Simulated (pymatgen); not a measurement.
# Reading strain from powder lines: CsCdN₃O₆

CsCdN₃O₆, cubic, space group Pm3̄ (No. 200), a = 5.390 Å. Kinematic patterns for Cu Kα₁ radiation (1.5406 Å), computed for this cell and for copies with all axes scaled by −2.0 % and −1.0 %.

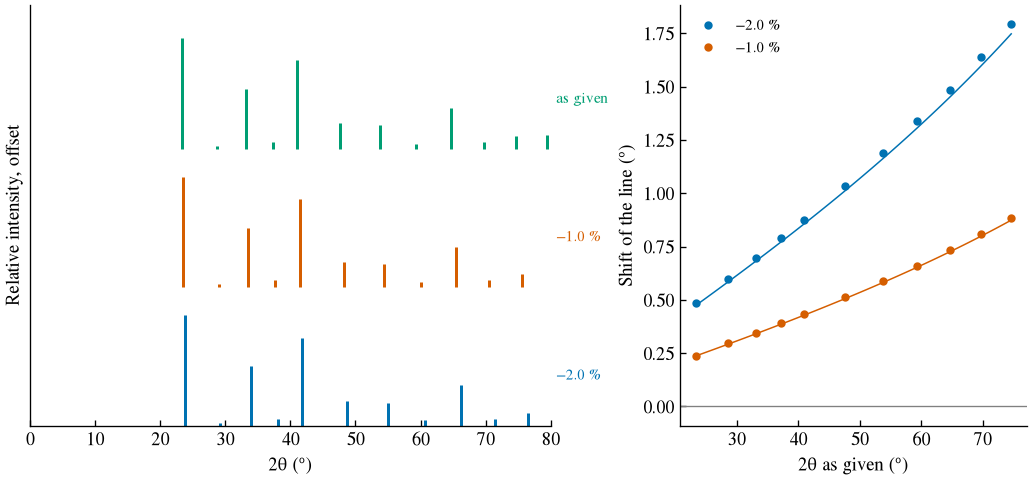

When every axis shrinks by 2.0 %, (110) at 23.32° moves by 0.48° and (411) at 74.65° by 1.79°. Differentiating Bragg's law gives Δ(2θ) = −2 tan θ · Δd/d (the curves on the right), so the same strain shifts lines at high angles most. That's why lattice constants are best taken from them.

Wall times of the underlying runs (pymatgen, X-ray powder pattern, CsCdN3O6): 3 runs, 1.3 to 1.4 s each, on 1 thread of Arm Neoverse V2, shared host.
